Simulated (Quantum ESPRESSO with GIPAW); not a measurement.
# Reading a static ¹⁵N powder pattern: SiC₂N₄

SiC₂N₄ (space group Pn3̄m, No. 224). Shieldings were computed by the GIPAW method with PBEsol in Quantum ESPRESSO, after the atoms had been relaxed in the given cell. The plot shows what the N site would give in a powder that doesn't spin, from the shielding tensor alone; couplings to other nuclei are left out, and 4.1 ppm of broadening is added. No reference line is used, so all values count from the isotropic shift.

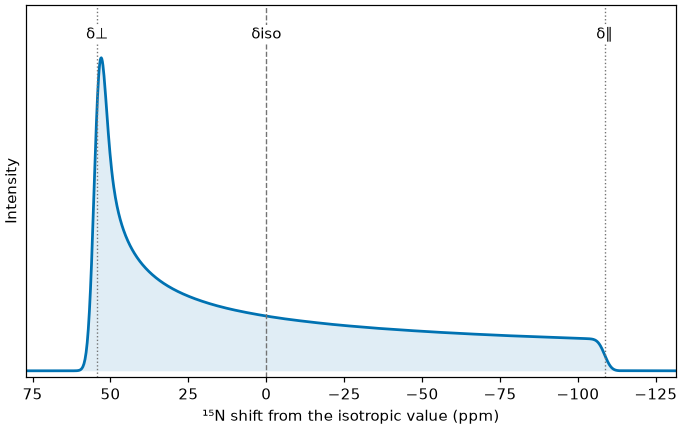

Each N atom has one C and one Si at 1.14 to 1.54 Å. Two of the three principal shifts coincide, so the pattern has one high edge at δ⊥ = 54.3 ppm, where the field lies across the unique axis, and runs out at δ∥ = −108.6 ppm, where it lies along it. Far more crystallites have the axis across the field than along it, which is why the edge at δ⊥ is the high one. The span is 162.9 ppm and the skew 1.00. Fast spinning at the magic angle would gather all this into one line at zero, the mean of the three. The most shielded direction (δ₃₃) points along the short bond to C.

Wall times in the study that this comes from, which may hold more runs than are used here (PBEsol, SiC2N4, 14 atoms, k-mesh 3×3×3, cutoff 55 Ry), all on 8 MPI ranks of Arm Neoverse N1, shared host:

| program | run | wall time |
| --- | --- | --- |
| Quantum ESPRESSO's pw.x | SCF | 47 s |
| Quantum ESPRESSO's gipaw.x | NMR shieldings | 3.8 min |

Each time is that of one step. Some steps read the files of earlier runs, which need not all be listed here.

[This study's Quantum ESPRESSO runs used a patched development version (8.0dev).]
